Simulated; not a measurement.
**HF: geometry relaxation**

The run: geometry relaxation of HF. Method and program: RKS PBE0-D4/def2-TZVP.

Figures and captions count atoms from 1; the log counts them from 0 in places.

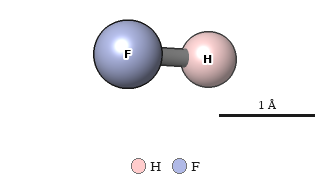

Figure 1. The input geometry (ball-and-stick view, seen at a tilt). Bond lengths as drawn: F–H 0.96 Å.

Input:
```yaml
crystal:
  periodic: [false, false, false]
  atoms:
    - {symbol: H, position_ang: [-1.130902, 1.287356, 0.485269]}
    - {symbol: F, position_ang: [-0.723590, 2.079370, 0.131772]}
basis:
  gaussian: {orbitals: def2-TZVP}
hamiltonian: {xc: pbe0, dispersion: d4}
relax: {f_tol: 0.005, max_steps: 200}
```

Machine: 4 threads of Intel Xeon, 15 GiB of memory available, shared host.

Command:
```bash
dft run in.yaml --threads 4 --pin off --events-out ev --progress --plain --max-ram 9574MiB
```

Output:
```
Functional definition: PBE0
  name "PBE0"
  cite "Adamo & Barone, J. Chem. Phys. 110, 6158 (1999) doi:10.1063/1.478522"
  cite "Perdew, Burke & Ernzerhof, Phys. Rev. Lett. 77, 3865 (1996) doi:10.1103/PhysRevLett.77.3865"
  parent pbe
  parameter a = 0.25
  parameter kappa = 0.804
  parameter beta = 0.06672455060314922
  exchange = (1 - a)*pbe_x(kappa = kappa, mu = beta*pi^2/3) + a*exact_x
  correlation = pbe_c(beta = beta)
200 factors; their error is unknown
mean field evaluation 1: about -2730.3720 eV, gradient 3.1e1 eV
mean field evaluation 2: about -2728.9546 eV, gradient 4.6e1 eV
mean field evaluation 4: about -2731.7487 eV, gradient 1.4e-1 eV
mean field evaluation 8: about -2731.7613 eV, gradient 1.3e-3 eV
mean field -2731.76134512 eV, -100.3903777790 hartree, gradient 7.4e-6 eV, S^2 0.000000; 0 other end points of the search recorded, 0 dependent functions left out
the calculation of the forces begins
reference -2731.76135408 eV, -100.3903781082 hartree; 5, 5 occupied and 32, 32 virtual orbitals, 200 factors
relax step   1: F+E_penalty+E_count = -2731.76287090 eV  Δ(F+E_penalty+E_count) = +0.000e0 eV  max|allowed force component| = 1.670e0 eV/Å  Δτ_max = 0.0000 Å  (21 SCF iters, accepted)
these checks for a lower state are left out or cut short: starts, cluster_reference, orbital_swaps, neighbouring_geometries, increment
200 factors; their error is unknown
mean field evaluation 16: about -2731.7995 eV, gradient 1.9e-1 eV
mean field -2731.79949659 eV, -100.3917798196 hartree, gradient 2.5e-5 eV, S^2 0.000000; 0 other end points of the search recorded, 0 dependent functions left out
the calculation of the forces begins
reference -2731.79950516 eV, -100.3917801343 hartree; 5, 5 occupied and 32, 32 virtual orbitals, 200 factors
relax step   2: F+E_penalty+E_count = -2731.80101271 eV  Δ(F+E_penalty+E_count) = -3.814e-2 eV  max|allowed force component| = 4.185e-1 eV/Å  Δτ_max = 0.0148 Å  (24 SCF iters, accepted)
these checks for a lower state are left out or cut short: starts, cluster_reference, orbital_swaps, neighbouring_geometries, increment
200 factors; their error is unknown
mean field -2731.80167597 eV, -100.3918599104 hartree, gradient 2.5e-5 eV, S^2 0.000000; 0 other end points of the search recorded, 0 dependent functions left out
the calculation of the forces begins
reference -2731.80168440 eV, -100.3918602199 hartree; 5, 5 occupied and 32, 32 virtual orbitals, 200 factors
relax step   3: F+E_penalty+E_count = -2731.80318897 eV  Δ(F+E_penalty+E_count) = -2.176e-3 eV  max|allowed force component| = 4.498e-2 eV/Å  Δτ_max = 0.0047 Å  (25 SCF iters, accepted)
these checks for a lower state are left out or cut short: starts, cluster_reference, orbital_swaps, neighbouring_geometries, increment
200 factors; their error is unknown
mean field evaluation 32: about -2731.8017 eV, gradient 1.9e-1 eV
mean field -2731.80168952 eV, -100.3918604080 hartree, gradient 2.5e-5 eV, S^2 0.000000; 0 other end points of the search recorded, 0 dependent functions left out
the calculation of the forces begins
reference -2731.80169796 eV, -100.3918607184 hartree; 5, 5 occupied and 32, 32 virtual orbitals, 200 factors
relax step   4: F+E_penalty+E_count = -2731.80320300 eV  Δ(F+E_penalty+E_count) = -1.403e-5 eV  max|allowed force component| = 2.913e-2 eV/Å  Δτ_max = 0.0007 Å  (25 SCF iters, accepted)
these checks for a lower state are left out or cut short: starts, cluster_reference, orbital_swaps, neighbouring_geometries, increment
200 factors; their error is unknown
mean field -2731.80169997 eV, -100.3918607921 hartree, gradient 2.5e-5 eV, S^2 0.000000; 0 other end points of the search recorded, 0 dependent functions left out
the calculation of the forces begins
reference -2731.80170840 eV, -100.3918611022 hartree; 5, 5 occupied and 32, 32 virtual orbitals, 200 factors
relax step   5: F+E_penalty+E_count = -2731.80321326 eV  Δ(F+E_penalty+E_count) = -1.026e-5 eV  max|allowed force component| = 4.063e-5 eV/Å  Δτ_max = 0.0003 Å  (25 SCF iters, accepted)
200 factors; their error is unknown
mean field evaluation 64: about -2731.8017 eV, gradient 6.9e-6 eV
```

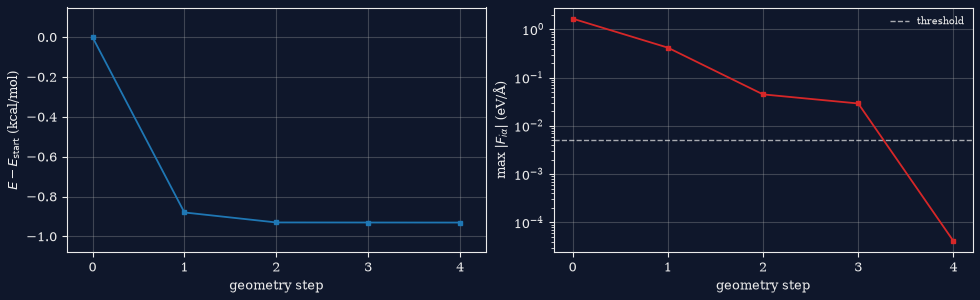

Figure 2. Progress of the relaxation, step by step (the first geometry is step 0 here and step 1 in the log).

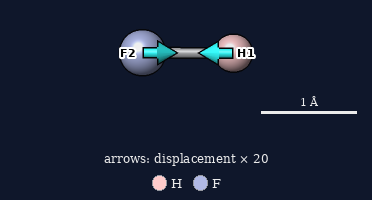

Figure 3. The starting structure with the displacements as teal arrows, magnified 20 times (ball-and-stick view, seen at a tilt). The two geometries are laid on each other by the best rigid fit. The largest moves after the best rigid fit, 0.019 Å, are those of H1 and F2. Largest moves by element: F 0.019 Å, H 0.019 Å. Among the contacts that change: H1–F2 0.958 → 0.920 Å. The energy falls by 0.93 kcal/mol in 4 geometry steps. Largest force component: 1.7 eV/Å at the start, under 0.0001 eV/Å at the end. (Atoms are counted from 1 in the order of the input.)

```
mean field -2731.80169997 eV, -100.3918607921 hartree, gradient 2.5e-5 eV, S^2 0.000000; 1 other end points of the search recorded, 0 dependent functions left out
the calculation of the forces begins
reference -2731.80170840 eV, -100.3918611022 hartree; 5, 5 occupied and 32, 32 virtual orbitals, 200 factors
Total energy: -2731.80322170 eV, -100.3919167147 hartree
Atom 0 at    -1.122794     1.303121     0.478232 Å, force     0.000021     0.000041    -0.000018 eV/Å
Atom 1 at    -0.731698     2.063605     0.138809 Å, force    -0.000021    -0.000041     0.000018 eV/Å
Dipole moment:    -0.170382    -0.331307     0.147871 e Å
```

Trajectory as extended XYZ (Å, eV, eV/Å), 5 frames, from step=1 to step=5:
```
2
Properties=species:S:1:pos:R:3:forces:R:3 step=1 energy=-2731.76287
H    -1.1309    1.2874    0.4853    0.8590   1.6703  -0.7455
F    -0.7236    2.0794    0.1318   -0.8590  -1.6703   0.7455
2
Properties=species:S:1:pos:R:3:forces:R:3 step=2 energy=-2731.80101
H    -1.1246    1.2996    0.4798    0.2152   0.4185  -0.1868
F    -0.7299    2.0672    0.1372   -0.2152  -0.4185   0.1868
2
Properties=species:S:1:pos:R:3:forces:R:3 step=3 energy=-2731.80319
H    -1.1226    1.3035    0.4781   -0.0231  -0.0450   0.0201
F    -0.7319    2.0632    0.1390    0.0231   0.0450  -0.0201
2
Properties=species:S:1:pos:R:3:forces:R:3 step=4 energy=-2731.80320
H    -1.1229    1.3029    0.4783    0.0150   0.0291  -0.0130
F    -0.7316    2.0638    0.1387   -0.0150  -0.0291   0.0130
2
Properties=species:S:1:pos:R:3:forces:R:3 step=5 energy=-2731.80321
H    -1.1228    1.3031    0.4782    0.0000   0.0000   0.0000
F    -0.7317    2.0636    0.1388    0.0000   0.0000   0.0000
```

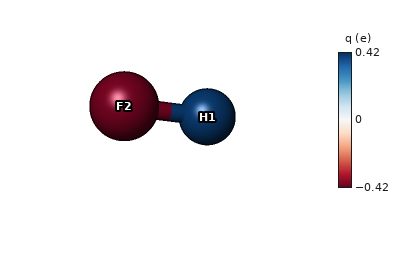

Figure 4. Mulliken charges, as the colour of each atom (ball-and-stick view, seen at a tilt; atoms are numbered from 1 in the order of the input). By element: H +0.40 and F −0.40 e.

Results in brief:

| quantity | value |
| --- | --- |
| outcome | converged |
| total energy | −2731.8032 eV |
| mean-field energy | −2731.8017 eV |
| dispersion energy | −0.0015 eV |
| SCF solution under orbital rotations | stable |
| largest force (length of the vector) at the end | under 0.001 eV/Å |
| dipole moment | 1.93 D |
| peak memory | 0.49 GiB |
